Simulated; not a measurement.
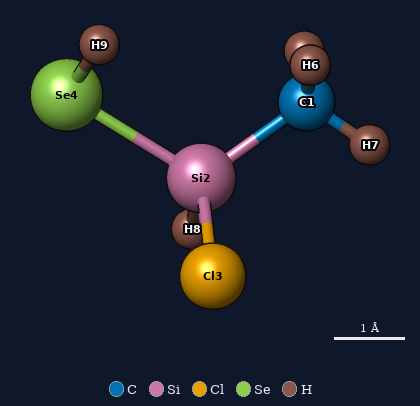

**Figure 1.** The input geometry (ball-and-stick view, seen at a tilt; atoms are numbered from 1 in the order of the input). Bond lengths as drawn: Cl–Si 2.06 Å, C–H 1.09 Å, C–Si 1.86 Å, H–Se 1.47 Å, H–Si 1.48 Å and Se–Si 2.27 Å.

Run report: CH$_{5}$ClSeSi, molecular dynamics (part 1 of 2)

System: CH$_{5}$ClSeSi, SMILES C[SiH](Cl)[SeH].
Method: UKS r2SCAN-d4/def2-SVP.

The geometry comes from this level: PBE0-D4/def2-TZVP. Figures and captions count atoms from 1; the log counts them from 0 in places.

**Input file**
```yaml
crystal:
  periodic: [false, false, false]
  atoms:
    - {symbol: C, position_ang: [-0.010851, 0.546962, -1.063692]}
    - {symbol: Si, position_ang: [0.337289, -0.681057, 0.282812]}
    - {symbol: Cl, position_ang: [2.170595, -0.219958, 1.105458]}
    - {symbol: Se, position_ang: [-1.300056, -0.734464, 1.854744]}
    - {symbol: H, position_ang: [-0.957305, 0.307650, -1.553188]}
    - {symbol: H, position_ang: [-0.075853, 1.557094, -0.653993]}
    - {symbol: H, position_ang: [0.790213, 0.528178, -1.806394]}
    - {symbol: H, position_ang: [0.413674, -2.075377, -0.210330]}
    - {symbol: H, position_ang: [-1.279404, 0.724774, 2.027385]}
basis:
  gaussian: {orbitals: def2-SVP}
magnetization: {spin_polarized: true, initial_magnetization: 0}
hamiltonian: {xc: {name: r2SCAN}, dispersion: d4}
md: {timestep: 1 fs, n_steps: 30, ensemble: nvt_nose_hoover, temperature: 1500, initial_velocities: maxwell_boltzmann, seed: 833}
```

Launch command:
```bash
dft run in.yaml --threads 4 --pin off --events-out ev --progress --plain --max-ram 10444MiB
```

**What the program printed**
```
Functional definition: r2SCAN
  name "r2SCAN"
  cite "Furness, Kaplan, Ning, Perdew & Sun, J. Phys. Chem. Lett. 11, 8208 (2020) doi:10.1021/acs.jpclett.0c02405"
  cite "Furness, Kaplan, Ning, Perdew & Sun, J. Phys. Chem. Lett. 11, 9248 (2020) doi:10.1021/acs.jpclett.0c03077"
  parent r2scan
  parameter k0 = 0.174
  parameter k1 = 0.065
  parameter a1 = 4.9479
  exchange = r2scan_x(k0 = k0, k1 = k1, a1 = a1)
  correlation = r2scan_c
1185 factors; their error is unknown
mean field evaluation 1: about -86848.3839 eV, gradient 3.3e1 eV
mean field evaluation 2: about -86844.0135 eV, gradient 4.1e1 eV
mean field evaluation 4: about -86853.6196 eV, gradient 2.1e0 eV
mean field evaluation 8: about -86853.6430 eV, gradient 3.3e-2 eV
mean field evaluation 16: about -86853.4967 eV, gradient 6.4e-5 eV
mean field -86853.49670706 eV, -3191.8071325699 hartree, gradient 1.2e-5 eV, S^2 0.000000; 0 other end points of the search recorded, 0 dependent functions left out
the calculation of the forces begins
reference -86853.49671690 eV, -3191.8071329316 hartree; 38, 38 occupied and 69, 69 virtual orbitals, 1185 factors
md step     0: t =     0.00 fs  T =  1500.0 K  F+E_penalty+E_count = -86853.55427984 eV  E_kin = 1.357230 eV  conserved = -86852.19704985 eV  (32 SCF iters)
these checks for a lower state are left out or cut short: starts, cluster_reference, orbital_swaps, neighbouring_geometries, increment
1185 factors; their error is unknown
mean field -86853.40888064 eV, -3191.8039050084 hartree, gradient 8.6e-6 eV, S^2 0.000000; 0 other end points of the search recorded, 0 dependent functions left out
the calculation of the forces begins
reference -86853.40889043 eV, -3191.8039053684 hartree; 38, 38 occupied and 69, 69 virtual orbitals, 1185 factors
md step     1: t =     1.00 fs  T =  1407.8 K  F+E_penalty+E_count = -86853.46651730 eV  E_kin = 1.273798 eV  conserved = -86852.19272153 eV  (32 SCF iters, 3 dispersion substeps)
[... from here on the SCF iterations and repeated set-up lines of each step are left out, up to the last step ...]
md step     2: t =     2.00 fs  T =  1203.7 K  F+E_penalty+E_count = -86853.27411975 eV  E_kin = 1.089096 eV  conserved = -86852.18504393 eV  (32 SCF iters, 3 dispersion substeps)
md step     3: t =     3.00 fs  T =  1005.4 K  F+E_penalty+E_count = -86853.09077000 eV  E_kin = 0.909746 eV  conserved = -86852.18109773 eV  (32 SCF iters, 3 dispersion substeps)
md step     4: t =     4.00 fs  T =   880.5 K  F+E_penalty+E_count = -86852.97870517 eV  E_kin = 0.796673 eV  conserved = -86852.18220741 eV  (32 SCF iters, 3 dispersion substeps)
md step     5: t =     5.00 fs  T =   818.5 K  F+E_penalty+E_count = -86852.92516798 eV  E_kin = 0.740620 eV  conserved = -86852.18487774 eV  (32 SCF iters, 3 dispersion substeps)
md step     6: t =     6.00 fs  T =   779.1 K  F+E_penalty+E_count = -86852.89045845 eV  E_kin = 0.704938 eV  conserved = -86852.18606050 eV  (33 SCF iters, 3 dispersion substeps)
md step     7: t =     7.00 fs  T =   742.3 K  F+E_penalty+E_count = -86852.85569115 eV  E_kin = 0.671664 eV  conserved = -86852.18483447 eV  (33 SCF iters, 3 dispersion substeps)
md step     8: t =     8.00 fs  T =   725.7 K  F+E_penalty+E_count = -86852.83821191 eV  E_kin = 0.656605 eV  conserved = -86852.18273884 eV  (33 SCF iters, 3 dispersion substeps)
md step     9: t =     9.00 fs  T =   754.9 K  F+E_penalty+E_count = -86852.86531917 eV  E_kin = 0.683021 eV  conserved = -86852.18382729 eV  (33 SCF iters, 3 dispersion substeps)
md step    10: t =    10.00 fs  T =   812.3 K  F+E_penalty+E_count = -86852.91999255 eV  E_kin = 0.734943 eV  conserved = -86852.18706925 eV  (33 SCF iters, 3 dispersion substeps)
md step    11: t =    11.00 fs  T =   854.5 K  F+E_penalty+E_count = -86852.95754522 eV  E_kin = 0.773147 eV  conserved = -86852.18701006 eV  (32 SCF iters, 3 dispersion substeps)
md step    12: t =    12.00 fs  T =   876.9 K  F+E_penalty+E_count = -86852.97556919 eV  E_kin = 0.793447 eV  conserved = -86852.18541699 eV  (32 SCF iters, 3 dispersion substeps)
md step    13: t =    13.00 fs  T =   895.2 K  F+E_penalty+E_count = -86852.99288784 eV  E_kin = 0.809993 eV  conserved = -86852.18695649 eV  (32 SCF iters, 3 dispersion substeps)
md step    14: t =    14.00 fs  T =   888.6 K  F+E_penalty+E_count = -86852.98880447 eV  E_kin = 0.804038 eV  conserved = -86852.18966612 eV  (33 SCF iters, 3 dispersion substeps)
md step    15: t =    15.00 fs  T =   821.6 K  F+E_penalty+E_count = -86852.92696512 eV  E_kin = 0.743443 eV  conserved = -86852.18928875 eV  (33 SCF iters, 3 dispersion substeps)
md step    16: t =    16.00 fs  T =   703.3 K  F+E_penalty+E_count = -86852.81510274 eV  E_kin = 0.636337 eV  conserved = -86852.18536963 eV  (33 SCF iters, 3 dispersion substeps)
md step    17: t =    17.00 fs  T =   597.8 K  F+E_penalty+E_count = -86852.71405468 eV  E_kin = 0.540877 eV  conserved = -86852.18055913 eV  (33 SCF iters, 3 dispersion substeps)
md step    18: t =    18.00 fs  T =   583.3 K  F+E_penalty+E_count = -86852.69806858 eV  E_kin = 0.527803 eV  conserved = -86852.17841943 eV  (33 SCF iters, 3 dispersion substeps)
md step    19: t =    19.00 fs  T =   692.5 K  F+E_penalty+E_count = -86852.79924767 eV  E_kin = 0.626616 eV  conserved = -86852.18169095 eV  (33 SCF iters, 3 dispersion substeps)
md step    20: t =    20.00 fs  T =   869.1 K  F+E_penalty+E_count = -86852.96575530 eV  E_kin = 0.786419 eV  conserved = -86852.18958247 eV  (34 SCF iters, 3 dispersion substeps)
md step    21: t =    21.00 fs  T =   992.7 K  F+E_penalty+E_count = -86853.08097810 eV  E_kin = 0.898223 eV  conserved = -86852.19448864 eV  (32 SCF iters, 3 dispersion substeps)
md step    22: t =    22.00 fs  T =   989.4 K  F+E_penalty+E_count = -86853.07342556 eV  E_kin = 0.895198 eV  conserved = -86852.19161016 eV  (33 SCF iters, 3 dispersion substeps)
md step    23: t =    23.00 fs  T =   894.9 K  F+E_penalty+E_count = -86852.98152709 eV  E_kin = 0.809731 eV  conserved = -86852.18680746 eV  (34 SCF iters, 3 dispersion substeps)
md step    24: t =    24.00 fs  T =   781.5 K  F+E_penalty+E_count = -86852.87568081 eV  E_kin = 0.707121 eV  conserved = -86852.18508550 eV  (32 SCF iters, 3 dispersion substeps)
md step    25: t =    25.00 fs  T =   683.9 K  F+E_penalty+E_count = -86852.78560489 eV  E_kin = 0.618849 eV  conserved = -86852.18467106 eV  (33 SCF iters, 3 dispersion substeps)
md step    26: t =    26.00 fs  T =   610.3 K  F+E_penalty+E_count = -86852.71745505 eV  E_kin = 0.552230 eV  conserved = -86852.18443425 eV  (33 SCF iters, 3 dispersion substeps)
md step    27: t =    27.00 fs  T =   560.4 K  F+E_penalty+E_count = -86852.67180961 eV  E_kin = 0.507033 eV  conserved = -86852.18522102 eV  (34 SCF iters, 3 dispersion substeps)
md step    28: t =    28.00 fs  T =   520.8 K  F+E_penalty+E_count = -86852.63605844 eV  E_kin = 0.471185 eV  conserved = -86852.18652389 eV  (33 SCF iters, 3 dispersion substeps)
md step    29: t =    29.00 fs  T =   476.5 K  F+E_penalty+E_count = -86852.59428710 eV  E_kin = 0.431130 eV  conserved = -86852.18598137 eV  (33 SCF iters, 3 dispersion substeps)
these checks for a lower state are left out or cut short: starts, cluster_reference, orbital_swaps, neighbouring_geometries, increment
1185 factors; their error is unknown
mean field -86852.50135406 eV, -3191.7705540220 hartree, gradient 9.4e-6 eV, S^2 0.000000; 0 other end points of the search recorded, 0 dependent functions left out
the calculation of the forces begins
reference -86852.50136406 eV, -3191.7705543892 hartree; 38, 38 occupied and 69, 69 virtual orbitals, 1185 factors
1185 factors; their error is unknown
mean field evaluation 256: about -86852.6506 eV, gradient 1.2e-1 eV
mean field -86852.50135406 eV, -3191.7705540220 hartree, gradient 9.3e-6 eV, S^2 0.000000; 1 other end points of the search recorded, 0 dependent functions left out
the calculation of the forces begins
reference -86852.50136406 eV, -3191.7705543892 hartree; 38, 38 occupied and 69, 69 virtual orbitals, 1185 factors
md step    30: t =    30.00 fs  T =   440.8 K  F+E_penalty+E_count = -86852.55889156 eV  E_kin = 0.398873 eV  conserved = -86852.18398258 eV  (33 SCF iters, 3 dispersion substeps)
```

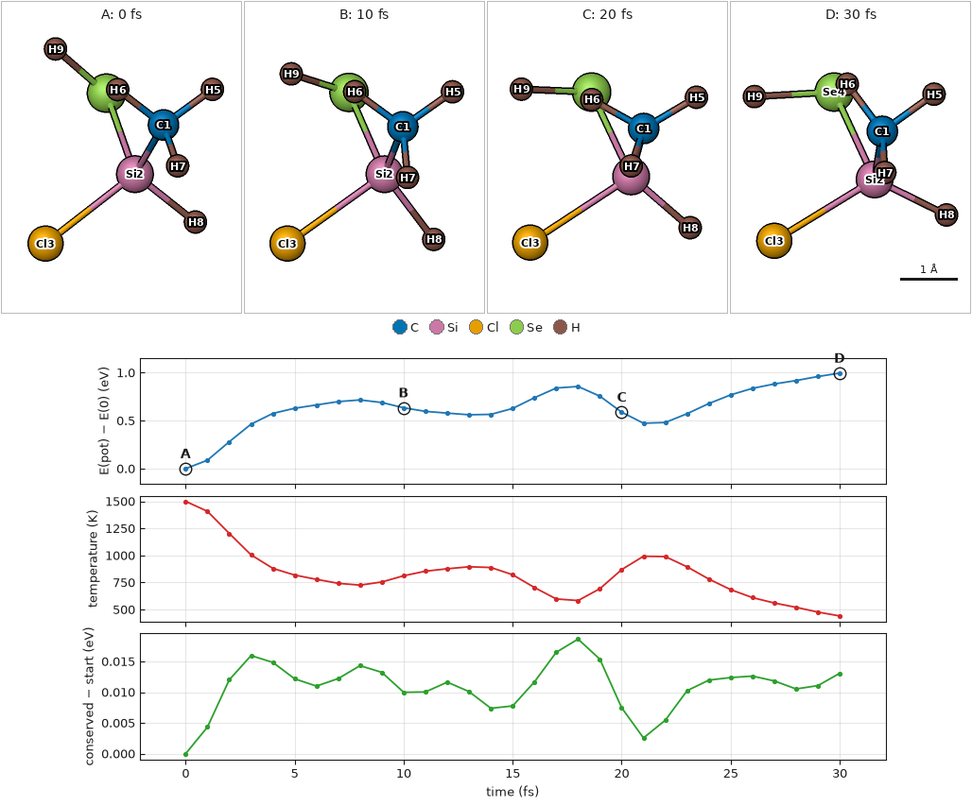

**Figure 2.** Frames of the molecular dynamics (ball-and-stick, seen at an oblique angle) above the curves, on which the letters mark them. The trajectory kept here has 31 frames over 30 fs. The temperature starts at 1500 K, ranges from 441 to 1500 K and averages 701 K over the second half. The potential energy ends 0.995 eV above its first value. The conserved quantity stays within 0.019 eV. After an unweighted best fit of the last frame on the first, the root-mean-square displacement is 0.37 Å, and H9 has moved furthest (0.68 Å).

```
Total energy: -86852.55890155 eV, -3191.7726688532 hartree
Atom 0 at     0.194031     0.664882    -1.025825 Å, force    -1.205253    -3.203747    -1.712041 eV/Å
Atom 1 at     0.305196    -0.885476     0.200181 Å, force     0.313551     3.301113    -0.267133 eV/Å
Atom 2 at     2.141160    -0.130513     1.083226 Å, force    -0.591357    -1.133781    -0.145639 eV/Å
Atom 3 at    -1.318759    -0.719487     1.883898 Å, force     0.990882     0.337192    -0.092221 eV/Å
Atom 4 at    -0.683152     0.595107    -1.743913 Å, force     0.768624    -0.784763     0.051680 eV/Å
Atom 5 at    -0.298495     1.393126    -0.457073 Å, force     0.472197     2.290693     1.502631 eV/Å
Atom 6 at     1.109398     0.803846    -1.659670 Å, force    -0.523356     0.502196     0.964499 eV/Å
Atom 7 at     0.208792    -2.133738    -0.564946 Å, force     0.306050    -0.612159     0.234485 eV/Å
Atom 8 at    -0.491864     0.355367     2.577974 Å, force    -0.531338    -0.696743    -0.536261 eV/Å
Dipole moment:    -0.173004    -0.037985    -0.215981 e Å
```

**Trajectory as extended XYZ (Å, eV, eV/Å), 31 frames, from step=0 to step=30**
```
9
Properties=species:S:1:pos:R:3:forces:R:3 step=0 time_fs=0.0 energy=-86853.55428 temperature=1500.0
C    -0.0109    0.5470   -1.0637    0.0048  -0.1324   0.1367
Si    0.3373   -0.6811    0.2828   -0.1744  -0.1277  -0.0572
Cl    2.1706   -0.2200    1.1055    0.3769   0.1156   0.1561
Se   -1.3001   -0.7345    1.8547   -0.1307  -0.0626   0.0779
H    -0.9573    0.3076   -1.5532   -0.2665  -0.0476  -0.1562
H    -0.0759    1.5571   -0.6540   -0.0152   0.3018   0.0978
H     0.7902    0.5282   -1.8064    0.2236   0.0104  -0.2175
H     0.4137   -2.0754   -0.2103   -0.0216  -0.1189  -0.0499
H    -1.2794    0.7248    2.0274    0.0031   0.0614   0.0122
9
Properties=species:S:1:pos:R:3:forces:R:3 step=1 time_fs=1.0 energy=-86853.46652 temperature=1407.8
C    -0.0033    0.5455   -1.0568   -0.2847   0.7452   0.8398
Si    0.3329   -0.6870    0.2715   -0.1564   0.6022   0.6984
Cl    2.1722   -0.2164    1.1058    0.2095   0.1150   0.0699
Se   -1.3013   -0.7345    1.8563   -0.0334   0.5299   0.0868
H    -0.9314    0.3575   -1.5712   -0.7298  -0.3728  -0.3803
H    -0.1229    1.5674   -0.6121    0.4681  -0.4916  -0.3581
H     0.8026    0.4742   -1.7727    0.5910   0.3795  -0.4884
H     0.4437   -2.0475   -0.1699   -0.0049  -0.9992  -0.4359
H    -1.2249    0.7511    2.0298   -0.0593  -0.5082  -0.0323
9
Properties=species:S:1:pos:R:3:forces:R:3 step=2 time_fs=2.0 energy=-86853.27412 temperature=1203.7
C     0.0040    0.5447   -1.0493   -0.6510   1.2722   1.0344
Si    0.3284   -0.6927    0.2604   -0.1782   1.2186   1.3731
Cl    2.1739   -0.2127    1.1062    0.0520   0.1167  -0.0104
Se   -1.3026   -0.7345    1.8578    0.0869   0.9891   0.0834
H    -0.9126    0.4037   -1.5928   -0.8338  -0.5715  -0.4413
H    -0.1655    1.5730   -0.5736    0.9211  -1.0087  -0.6928
H     0.8207    0.4239   -1.7437    0.7076   0.7042  -0.5396
H     0.4736   -2.0292   -0.1336    0.0418  -1.7722  -0.7446
H    -1.1710    0.7726    2.0319   -0.1464  -0.9484  -0.0620
9
Properties=species:S:1:pos:R:3:forces:R:3 step=3 time_fs=3.0 energy=-86853.09077 temperature=1005.4
C     0.0108    0.5449   -1.0409   -1.0130   1.3874   0.6000
Si    0.3239   -0.6980    0.2498   -0.1799   1.3860   1.8679
Cl    2.1755   -0.2091    1.1066   -0.0947   0.1182  -0.0830
Se   -1.3039   -0.7344    1.8594    0.2117   1.2750   0.0619
H    -0.9017    0.4445   -1.6187   -0.5360  -0.6755  -0.2762
H    -0.1993    1.5690   -0.5417    1.2683  -1.1805  -0.8535
H     0.8455    0.3804   -1.7199    0.5146   1.0085  -0.3560
H     0.5039   -2.0279   -0.1045    0.0683  -2.1014  -0.8895
H    -1.1185    0.7850    2.0334   -0.2393  -1.2178  -0.0716
9
Properties=species:S:1:pos:R:3:forces:R:3 step=4 time_fs=4.0 energy=-86852.97871 temperature=880.5
C     0.0168    0.5462   -1.0321   -1.2637   1.1644  -0.2608
Si    0.3194   -0.7029    0.2399   -0.0943   0.9347   2.1567
Cl    2.1772   -0.2054    1.1070   -0.2314   0.1169  -0.1475
Se   -1.3051   -0.7341    1.8609    0.3245   1.3839   0.0213
H    -0.8959    0.4788   -1.6472   -0.0278  -0.7386   0.0392
H    -0.2209    1.5536   -0.5180    1.4692  -1.0270  -0.8351
H     0.8753    0.3464   -1.6995    0.1285   1.2897  -0.0548
H     0.5349   -2.0466   -0.0839    0.0158  -1.8128  -0.8588
H    -1.0683    0.7858    2.0343   -0.3207  -1.3112  -0.0602
9
Properties=species:S:1:pos:R:3:forces:R:3 step=5 time_fs=5.0 energy=-86852.92517 temperature=818.5
C     0.0218    0.5484   -1.0234   -1.3223   0.6738  -1.2578
Si    0.3148   -0.7074    0.2306    0.0948   0.0283   2.2982
Cl    2.1788   -0.2016    1.1073   -0.3597   0.1099  -0.2051
Se   -1.3063   -0.7337    1.8625    0.4102   1.3206  -0.0386
H    -0.8904    0.5060   -1.6754    0.4489  -0.7827   0.3688
H    -0.2285    1.5285   -0.5023    1.5042  -0.5670  -0.6363
H     0.9063    0.3249   -1.6796   -0.2734   1.5102   0.2227
H     0.5661   -2.0828   -0.0715   -0.1273  -1.0604  -0.7236
H    -1.0211    0.7740    2.0345   -0.3754  -1.2327  -0.0283
9
Properties=species:S:1:pos:R:3:forces:R:3 step=6 time_fs=6.0 energy=-86852.89046 temperature=779.1
C     0.0257    0.5512   -1.0158   -1.1692  -0.0353  -2.1904
Si    0.3102   -0.7119    0.2222    0.3452  -0.9908   2.3689
Cl    2.1802   -0.1979    1.1076   -0.4810   0.0954  -0.2570
Se   -1.3074   -0.7330    1.8640    0.4538   1.0873  -0.1176
H    -0.8806    0.5258   -1.7000    0.7481  -0.7994   0.6097
H    -0.2217    1.4978   -0.4927    1.3725   0.1698  -0.2597
H     0.9346    0.3178   -1.6576   -0.5638   1.6304   0.3913
H     0.5960   -2.1290   -0.0660   -0.3177  -0.1729  -0.5692
H    -0.9775    0.7504    2.0345   -0.3880  -0.9845   0.0239
9
Properties=species:S:1:pos:R:3:forces:R:3 step=7 time_fs=7.0 energy=-86852.85569 temperature=742.3
C     0.0287    0.5539   -1.0099   -0.8593  -0.8260  -2.9057
Si    0.3057   -0.7167    0.2146    0.6010  -1.8520   2.4113
Cl    2.1816   -0.1941    1.1078   -0.5946   0.0728  -0.3035
Se   -1.3085   -0.7323    1.8656    0.4401   0.6892  -0.2156
H    -0.8636    0.5379   -1.7188    0.8200  -0.7735   0.7094
H    -0.2017    1.4689   -0.4856    1.1178   1.0404   0.2305
H     0.9576    0.3262   -1.6318   -0.6805   1.6275   0.4196
H     0.6229   -2.1770   -0.0660   -0.5007   0.5942  -0.4420
H    -0.9377    0.7173    2.0348   -0.3438  -0.5727   0.0961
9
Properties=species:S:1:pos:R:3:forces:R:3 step=8 time_fs=8.0 energy=-86852.83821 temperature=725.7
C     0.0310    0.5560   -1.0063   -0.5141  -1.3534  -3.1692
Si    0.3015   -0.7222    0.2078    0.8282  -2.4431   2.4335
Cl    2.1828   -0.1903    1.1079   -0.6988   0.0426  -0.3440
Se   -1.3096   -0.7315    1.8671    0.3603   0.1560  -0.3306
H    -0.8388    0.5426   -1.7308    0.6567  -0.6964   0.6389
H    -0.1710    1.4498   -0.4762    0.8425   1.6847   0.6336
H     0.9741    0.3503   -1.6020   -0.5966   1.4959   0.3025
H     0.6450   -2.2192   -0.0702   -0.6440   1.1414  -0.3505
H    -0.9011    0.6788    2.0359   -0.2343  -0.0277   0.1859
```

Timing: the run behind this (9 atoms in its input) took 56 s of wall time on 4 threads of Intel Xeon Platinum 8581C. The host was shared, so the time is rough. The program was a development build.
